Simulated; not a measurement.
GeSi: geometry relaxation

GeSi (P6₃mc, 4 atoms in the cell), computed with DFT LDA, scalar-relativistic, plane waves, PAW, no spin polarisation.

The structure derives from a Materials Project entry. It belongs to a series of runs on one base structure; here: cell and atoms relaxed tightly for response. Figures and captions count atoms from 1; the log counts them from 0 in places.

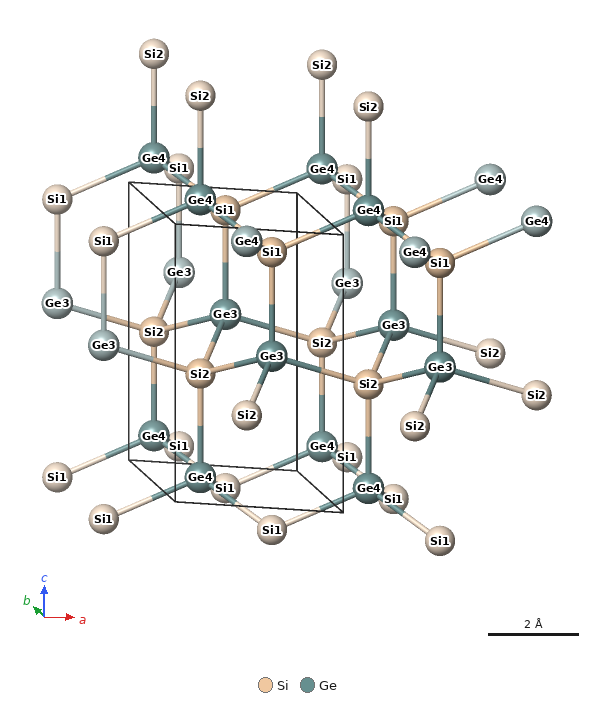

Figure 1. The starting structure (ball-and-stick view of the cell of the calculation, repeated 2 × 2 × 1, seen slightly off an axis; neighbours outside the cell are drawn fainter; atoms are numbered from 1 in the order of the input). Near neighbours in the crystal (not all of them lie inside the picture): Si has 4 Ge at 2.38 to 2.39 Å; Ge has 4 Si at 2.38 to 2.39 Å.

## The input
```yaml
crystal:
  lattice:
    - [3.8697870145, 0.0, 0.0]
    - [-1.9348935072, 3.3513338617, 0.0]
    - [0.0, 0.0, 6.3951870217]
  atoms:
    - { symbol: Si, position: [0.6666666667, 0.3333333333, 0.8745043046] }
    - { symbol: Si, position: [0.3333333333, 0.6666666667, 0.3745043046] }
    - { symbol: Ge, position: [0.6666666667, 0.3333333333, 0.5004946954] }
    - { symbol: Ge, position: [0.3333333333, 0.6666666667, 0.0004946954] }
basis:
  ecutwfc: 420
kpoints:
  mp_grid: { grid: [12, 12, 6] }
hamiltonian:
  xc: lda
scf:
  occupations: { method: fixed }
output:
  forces: true
  stress: true
  eigenvalues: true
relax:
  adjacent_minimum: "off"
  f_tol: 0.001
  max_steps: 60
  cell: { stress_tol: 0.01 }
```

Launched with:
```bash
dft run input.yaml --threads 1 --pin off --max-ram 3072MiB --backend cpu --events-out ev --progress --plain --runs-dir out
```

## Log
```
Engine: dft, x86_64-unknown-linux-gnu
Pseudopotentials: kind: paw
Pseudopotential: Si, paw, valence charge 4, recommended cutoff 420 eV (normal), Si.paw
Pseudopotential: Ge, paw, valence charge 14, recommended cutoff 420 eV (normal), Ge.paw
Functional definition: SPW92
  exchange = slater_x
  correlation = pw_c
Crystal: 4 atoms, lattice volume = 82.939 Å³
Basis set: ecut = 420 eV, 1653 PW (Γ)
Bands: 22, of which v1, the nominal top of the filled ones, is band 18 counted from 1 (17 counted from 0)
Symmetry: 12 space group operations
Space group: P63mc (ITA 186), of the structure as read, at distance tolerance 4.4e-5 Å
k-points: 76 of 864 (time reversal used)
Non-local potential: Si, projectors of the file, l = 0: 2, l = 1: 2, l = 2: 2
Non-local potential: Ge, projectors of the file, l = 0: 2, l = 1: 2, l = 2: 3, l = 3: 1
PAW form: soft (Blöchl's): semilocal exchange-correlation on the pseudo side does not see the compensation charge
PAW frozen core: Si, regenerated for the run's functional, and the local potential with it (the file was generated under x = pbe(κ = 0.804, μ = 0.2195149727645171), c = pbe(β = 0.06672455060314922))
PAW frozen core: Ge, regenerated for the run's functional, and the local potential with it (the file was generated under x = pbe(κ = 0.804, μ = 0.2195149727645171), c = pbe(β = 0.06672455060314922))
PAW one-centre angular grid: Si, 110 points (default); XC on 64 Gauss nodes
PAW one-centre angular grid: Ge, 590 points (default); XC on 64 Gauss nodes
Initial density: superposition of atomic densities (neutral atoms: chi_scale 0, normalization atom), corrected by the library's trained network
Initial wavefunctions: pseudopotential atomic-orbital guess
Functional: x = slater, c = lda
SCF iter   1: F=—  HF=-9648.646872 eV  |F-HF|=—  |Δ(HF+E_count)|=         —  Δρ=4.73e-3  dr2=1.11e-2  ethr=1.77e-3  ⟨swp⟩=4.0  Hψ=6853  notcnv=0  defer=138
preconditioner: auto → Resta (q_TF=auto, 2.374 Å⁻¹)  ε∞=5.0  [insulator: Δε(μ)=0.336 eV  Ē_g=8.153 eV  n_scr=22 (ndim 8)  ℏωp=16.3 eV  f_vac=0.010  ε∞_Penn≈5.0]
SCF iter   2: F=—  HF=-9648.642635 eV  |F-HF|=—  |Δ(HF+E_count)|=   4.24e-3  Δρ=2.72e-3  dr2=3.39e-3  ethr=3.08e-5  ⟨swp⟩=2.0  Hψ=2435  notcnv=0  defer=149
SCF iter   3: F=—  HF=-9648.641936 eV  |F-HF|=—  |Δ(HF+E_count)|=   6.98e-4  Δρ=6.71e-4  dr2=1.58e-4  ethr=9.40e-6  ⟨swp⟩=2.0  Hψ=3195  notcnv=0  defer=149
SCF iter   4: F=—  HF=-9648.641746 eV  |F-HF|=—  |Δ(HF+E_count)|=   1.91e-4  Δρ=3.20e-4  dr2=4.62e-5  ethr=4.39e-7  ⟨swp⟩=2.0  Hψ=2432  notcnv=0  defer=135
SCF iter   5: F=—  HF=-9648.641717 eV  |F-HF|=—  |Δ(HF+E_count)|=   2.80e-5  Δρ=1.16e-4  dr2=4.67e-6  ethr=1.28e-7  ⟨swp⟩=2.0  Hψ=3040  notcnv=0  defer=3
SCF iter   6: F=—  HF=-9648.641713 eV  |F-HF|=—  |Δ(HF+E_count)|=   4.33e-6  Δρ=4.36e-5  dr2=7.10e-7  ethr=1.30e-8  ⟨swp⟩=2.0  Hψ=2432  notcnv=0  defer=3
SCF iter   7: F=-9648.641712 eV  HF=-9648.641713 eV  |F-HF|=1.19e-7  |Δ(HF+E_count)|=   5.35e-7  Δρ=1.23e-5  dr2=5.49e-8  ethr=2.78e-10  ⟨swp⟩=4.8  Hψ=8392  notcnv=0
SCF 1 converged in 7 iterations: F = -9648.641712 eV  dr2 = 5.49e-8
  greatest PAW one-centre occupation: 0.998 electrons in one spin orbital (limit 2), on the Ge atom at site 3 (counted from 0), in its partial waves of l = 2
relax step   1: F+E_penalty+E_count = -9648.64171248 eV  Δ(F+E_penalty+E_count) = +0.000e0 eV  max|allowed force component| = 3.791e-4 eV/Å  Δτ_max = 0.0000 Å  P = +0.018 GPa  Ω = 82.939 Å³  (7 SCF iters, dr2 threshold 1.00e-7 eV, accepted)
Crystal: 4 atoms, lattice volume = 82.952 Å³
Initial density: handed on by an earlier stage of this run
Initial wavefunctions: those handed on with the density
iter 1 solved again at ethr=6.13e-10 eV; its pass at ethr=3.10e-3 eV (dr2=2.21e-7 eV) is discarded
SCF iter   1: F=—  HF=-9648.641711 eV  |F-HF|=—  |Δ(HF+E_count)|=         —  Δρ=1.69e-5  dr2=2.32e-7  ethr=6.13e-10  ⟨swp⟩=2.0  Hψ=7752  notcnv=0
preconditioner: auto → Resta (q_TF=auto, 2.374 Å⁻¹)  ε∞=5.0  [insulator: Δε(μ)=0.320 eV  Ē_g=8.144 eV  n_scr=22 (ndim 8)  ℏωp=16.3 eV  f_vac=0.010  ε∞_Penn≈5.0]
SCF iter   2: F=—  HF=-9648.641710 eV  |F-HF|=—  |Δ(HF+E_count)|=   9.30e-8  Δρ=7.68e-6  dr2=7.25e-8  ethr=6.13e-10  ⟨swp⟩=2.0  Hψ=2438  notcnv=0
SCF iter   3: F=—  HF=-9648.641710 eV  |F-HF|=—  |Δ(HF+E_count)|=   1.58e-8  Δρ=3.59e-6  dr2=1.63e-8  ethr=2.01e-10  ⟨swp⟩=2.4  Hψ=2155  notcnv=0
SCF iter   4: F=-9648.641710 eV  HF=-9648.641710 eV  |F-HF|=1.07e-10  |Δ(HF+E_count)|=   3.21e-9  Δρ=8.10e-7  dr2=7.54e-10  ethr=3.82e-12  ⟨swp⟩=4.2  Hψ=8504  notcnv=0
SCF 2 converged in 4 iterations: F = -9648.641710 eV  dr2 = 7.54e-10
  greatest PAW one-centre occupation: 0.998 electrons in one spin orbital (limit 2), on the Ge atom at site 2 (counted from 0), in its partial waves of l = 2
relax step   2: F+E_penalty+E_count = -9648.64171046 eV  Δ(F+E_penalty+E_count) = +2.023e-6 eV  max|allowed force component| = 3.889e-4 eV/Å  Δτ_max = 0.0001 Å  P = +0.004 GPa  Ω = 82.952 Å³  energy of the carried Pulay correction = -3.037e-6 eV  (4 SCF iters, dr2 threshold 1.37e-9 eV, accepted)
Initial wavefunctions: pseudopotential atomic-orbital guess (no wavefunctions were taken with the density)
iter 1 solved again at ethr=2.55e-7 eV; its pass at ethr=3.10e-3 eV (dr2=9.18e-5 eV) is discarded
SCF iter   1: F=—  HF=-9648.641715 eV  |F-HF|=—  |Δ(HF+E_count)|=         —  Δρ=1.79e-6  dr2=1.50e-9  ethr=2.55e-7  ⟨swp⟩=2.1  Hψ=10668  notcnv=0  defer=148
eigensolver tolerance schedule: the retry pair's looser diagonalisation over-reported the residual by 61302.03 of it (diagonalisation noise at an unbounded share of the residual, at the tolerance the schedule requests for it); recorded, not acted on — ethr = c·dr2/N_el stays at c = 1.0e-1
SCF iter   2: F=—  HF=-9648.641713 eV  |F-HF|=—  |Δ(HF+E_count)|=   2.27e-6  Δρ=1.52e-6  dr2=9.14e-10  ethr=4.16e-12  ⟨swp⟩=3.1  Hψ=4421  notcnv=0  defer=138
SCF iter   3: F=—  HF=-9648.641713 eV  |F-HF|=—  |Δ(HF+E_count)|=  5.35e-10  Δρ=9.84e-7  dr2=5.06e-10  ethr=2.54e-12  ⟨swp⟩=2.0  Hψ=2432  notcnv=0  defer=138
SCF iter   4: F=—  HF=-9648.641713 eV  |F-HF|=—  |Δ(HF+E_count)|=  4.91e-11  Δρ=2.91e-7  dr2=6.85e-11  ethr=1.41e-12  ⟨swp⟩=2.1  Hψ=2982  notcnv=0  defer=138
SCF iter   5: F=—  HF=-9648.641713 eV  |F-HF|=—  |Δ(HF+E_count)|=  2.73e-11  Δρ=4.18e-7  dr2=5.99e-11  ethr=1.00e-12  ⟨swp⟩=1.0  Hψ=1672  notcnv=0  defer=138
SCF iter   6: F=—  HF=-9648.641713 eV  |F-HF|=—  |Δ(HF+E_count)|=  2.18e-11  Δρ=2.50e-7  dr2=2.09e-11  ethr=1.00e-12  ⟨swp⟩=1.0  Hψ=1672  notcnv=0  defer=138
SCF iter   7: F=—  HF=-9648.641713 eV  |F-HF|=—  |Δ(HF+E_count)|=  1.46e-11  Δρ=8.64e-8  dr2=2.41e-12  ethr=1.00e-12  ⟨swp⟩=1.0  Hψ=1672  notcnv=0  defer=138
SCF iter   8: F=-9648.641713 eV  HF=-9648.641713 eV  |F-HF|=5.46e-12  |Δ(HF+E_count)|=  1.82e-12  Δρ=2.00e-8  dr2=1.19e-13  ethr=1.00e-12  ⟨swp⟩=7.7  Hψ=8354  notcnv=0
SCF 3 converged in 8 iterations: F = -9648.641713 eV  dr2 = 1.19e-13
relax step   3: F+E_penalty+E_count = -9648.64171252 eV  Δ(F+E_penalty+E_count) = -2.063e-6 eV  max|allowed force component| = 3.899e-4 eV/Å  Δτ_max = 0.0000 Å  P = +0.004 GPa  Ω = 82.952 Å³  stress off target by 5.48e-3 GPa  SCF on the basis re-selected at this cell (its energy is not comparable with the rows above)  (8 SCF iters)
```

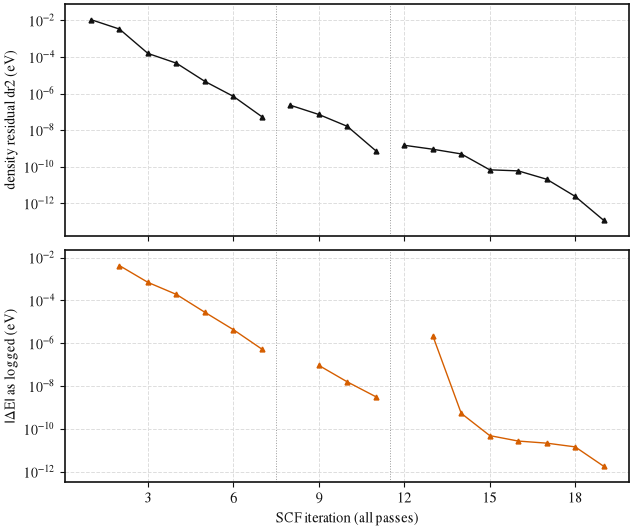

Figure 2. Convergence of the self-consistent field: density residual dr2 and size of the energy change against the SCF iteration. The dotted lines part the SCF passes of the relaxation: geometry steps, rejected trials and re-solves on a re-selected basis. The passes take 7, 4 and 8 iterations.

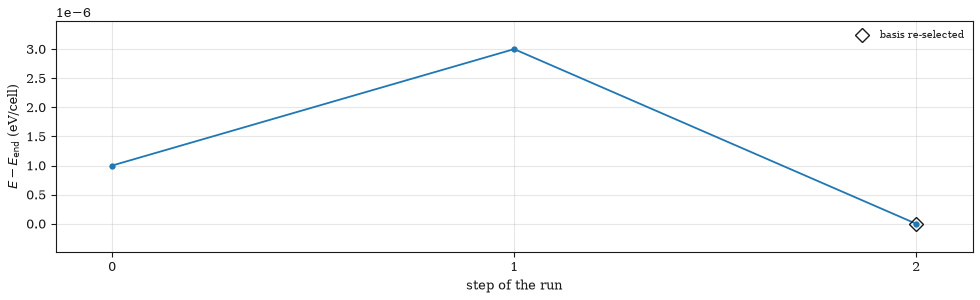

Figure 3. Progress of the relaxation, step by step (the first geometry is step 0 here and step 1 in the log). The energy rises by next to nothing (0.0 meV per cell of the calculation) in 1 geometry step. The largest force component goes from 0.00038 to 0.00039 eV/Å. Pressure: 0.02 GPa at the start and 0.00 GPa at the end. The atoms keep their places (all moves are under 0.005 Å). The cell stays as it was. The space group stays P6_3mc (No. 186). A last SCF at the same geometry on a re-selected plane-wave basis shifts the energy by next to nothing (0.0 meV per cell of the calculation). (Atoms are counted from 1 in the order of the input.)

```
basis re-selected at this cell: Δ(F+E_penalty+E_count) = -2.063e-6 eV, ΔP = +0.000 GPa vs the last step (what re-selecting the basis moved, of the pressure what is left beyond the Pulay correction that the steps carried, after the strain that the cell walked since its last selection, with what the two solves' SCF thresholds leave and, on support functions, any second-order correction that the steps lacked; it is no measure of the basis error at this ecutwfc). This SCF's stress stands 5.48e-3 GPa from its target on what of the cell is left free (relax.cell.stress_tol is 1.00e-2 GPa) and its largest allowed force component is 3.90e-4 eV/Å (relax.f_tol is 1.00e-3 eV/Å): within both
SCF converged after 8 iterations
Free energy (F): -9648.641713 eV
Harris-Foulkes:  -9648.641713 eV  (|F-HF|=5.46e-12)
Internal energy: -9648.641713 eV  (E = F + TS)
E sigma→0 (E₀):  -9648.641713 eV
Fermi energy:    7.778365 eV
--- Per-component energies (eV) ---
  E_band       = -304.642468
  E_kinetic    = 306.392832
  E_local      = -5278.743596  (includes V_loc(G=0)·N_el)
  E_nonlocal   = 898.620653
  E_hartree    = 2318.535649
  E_xc         = -260.932623
  E_vxc        = -225.734542  (∫ρ·V_xc dr)
  E_paw        = -4856.119811  (= ΣΔE_a)
  E_vpaw       = -642.249694  (= ΣTr[D̂ρ^β])
  E_aug_tail   = 0.000570  (compensation charges beyond the density's cutoff)
  E_ewald      = -2780.380701
  E_core_change = 3.985314  (= ΣΔE_core)
  E_smearing   = -0.000000  (= −TS)
  E_closure    = 0.000000  (closes the sum)
  Σ components = -9648.641713   (vs F -9648.641713, Δ=0.00e0)
--- Forces (eV/Å), atoms counted from 1 ---
  atom   1  Si    -0.00000000     0.00000000     0.00038989
  atom   2  Si    -0.00000000     0.00000000     0.00038989
  atom   3  Ge    -0.00000000     0.00000000    -0.00038990
  atom   4  Ge     0.00000000    -0.00000000    -0.00038990
  max |Σ_I F_I| component: 1.16e-8 eV/Å
--- Stress (GPa, compression-positive) ---
        0.005481      -0.000000      -0.000000
        0.000000       0.005481       0.000000
       -0.000000       0.000000       0.000023
  P = ⅓ Tr σ = 0.0037 GPa (0.037 kbar)
--- Band table (eV; the first three rows and the last of 76) ---
  k-point 0: bands = ["-16.9242", "-16.9242", "-16.9207", "-16.9207", "-16.9177", "-16.9177", "-16.8935", "-16.8935", "-16.8892", "-16.8892", "-5.0745", "-2.8745", "0.1614", "6.1695", "6.1695", "7.4495", "7.7784", "7.7784", "8.2069", "9.3286", "9.8137", "9.8137"]
  k-point 1: bands = ["-16.9242", "-16.9241", "-16.9205", "-16.9205", "-16.9179", "-16.9179", "-16.8931", "-16.8931", "-16.8894", "-16.8894", "-4.9860", "-3.1703", "0.6327", "6.2432", "6.2432", "6.3523", "7.5991", "7.5991", "8.2993", "9.9827", "9.9827", "10.0847"]
  k-point 2: bands = ["-16.9241", "-16.9241", "-16.9200", "-16.9200", "-16.9185", "-16.9185", "-16.8923", "-16.8923", "-16.8902", "-16.8902", "-4.7236", "-3.7474", "1.7319", "4.7175", "6.4584", "6.4584", "7.2075", "7.2075", "8.5729", "9.5775", "10.3770", "10.3770"]
  k-point 75: bands = ["-16.9241", "-16.9241", "-16.9149", "-16.9149", "-16.9138", "-16.9138", "-16.8908", "-16.8908", "-16.8907", "-16.8907", "-1.8073", "-1.8073", "-0.0875", "-0.0875", "3.1387", "3.1387", "5.6321", "5.6321", "9.1204", "9.1204", "11.4742", "11.4742"]
--- Relaxed structure (2 steps of the walk, 2 accepted, 1 SCFs on fresh bases) ---
  F+E_penalty+E_count = -9648.64171252 eV   max|allowed force component| = 3.899e-4 eV/Å   (the final SCF, on the basis selected at the relaxed cell)
  cell:  # Å, volume = 82.9523 Å³
    - [3.8698632077311714, -2.8868129294515484e-11, -7.083098929937262e-20]
    - [-1.9349316038405853, 3.351399847080365, 3.5862402037145406e-20]
    - [-1.1705487196334734e-19, 8.528115804072263e-22, 6.395972052016432]
  atoms:
    - { symbol: Si, position: [0.6666666666666666, 0.33333333333333326, 0.8744933092239838] }
    - { symbol: Si, position: [0.3333333333333333, 0.6666666666666665, 0.37449330922398383] }
    - { symbol: Ge, position: [0.6666666666666666, 0.33333333333333326, 0.5005056907760163] }
    - { symbol: Ge, position: [0.3333333333333333, 0.6666666666666665, 0.0005056907760162228] }
```

## Trajectory as extended XYZ (Å, eV, eV/Å), 3 frames, from step=1 to step=3
```
4
Lattice="3.8698 0.0000 0.0000 -1.9349 3.3513 0.0000 0.0000 0.0000 6.3952" Properties=species:S:1:pos:R:3:forces:R:3 step=1 energy=-9648.64171 pressure_GPa=0.02
Si    1.9349    1.1171    5.5926    0.0000   0.0000  -0.0004
Si    0.0000    2.2342    2.3950    0.0000   0.0000  -0.0004
Ge    1.9349    1.1171    3.2008    0.0000   0.0000   0.0004
Ge    0.0000    2.2342    0.0032    0.0000   0.0000   0.0004
4
Lattice="3.8699 0.0000 0.0000 -1.9349 3.3514 0.0000 0.0000 0.0000 6.3960" Properties=species:S:1:pos:R:3:forces:R:3 step=2 energy=-9648.64171 pressure_GPa=0.00
Si    1.9349    1.1171    5.5932    0.0000   0.0000   0.0004
Si    0.0000    2.2343    2.3952    0.0000   0.0000   0.0004
Ge    1.9349    1.1171    3.2012    0.0000   0.0000  -0.0004
Ge    0.0000    2.2343    0.0032    0.0000   0.0000  -0.0004
4
Lattice="3.8699 0.0000 0.0000 -1.9349 3.3514 0.0000 0.0000 0.0000 6.3960" Properties=species:S:1:pos:R:3:forces:R:3 step=3 energy=-9648.64171 pressure_GPa=0.00
Si    1.9349    1.1171    5.5932    0.0000   0.0000   0.0004
Si    0.0000    2.2343    2.3952    0.0000   0.0000   0.0004
Ge    1.9349    1.1171    3.2012    0.0000   0.0000  -0.0004
Ge    0.0000    2.2343    0.0032    0.0000   0.0000  -0.0004
```

## Summary

| quantity | value |
| --- | --- |
| outcome | converged |
| space group (tolerance 0.01 Å) | P6₃mc (186) |
| electrons treated | 36 |
| free energy | −9648.6417 eV |
| Fermi energy | 7.778 eV |
| gap on the k-point mesh | 0.32 eV |
| pressure | 0.00 GPa |
| final volume | 82.95 Å³ |
| largest force (length of the vector) at the end | under 0.001 eV/Å |
| final cell | a = 3.870 Å, b = 3.870 Å, c = 6.396 Å, α = 90.00°, β = 90.00°, γ = 120.00° |
| hardware | 1 thread of Intel Xeon (Granite Rapids), 192 GiB of memory available, shared host |
| wall time | 19 s |
| peak memory | 0.43 GiB |
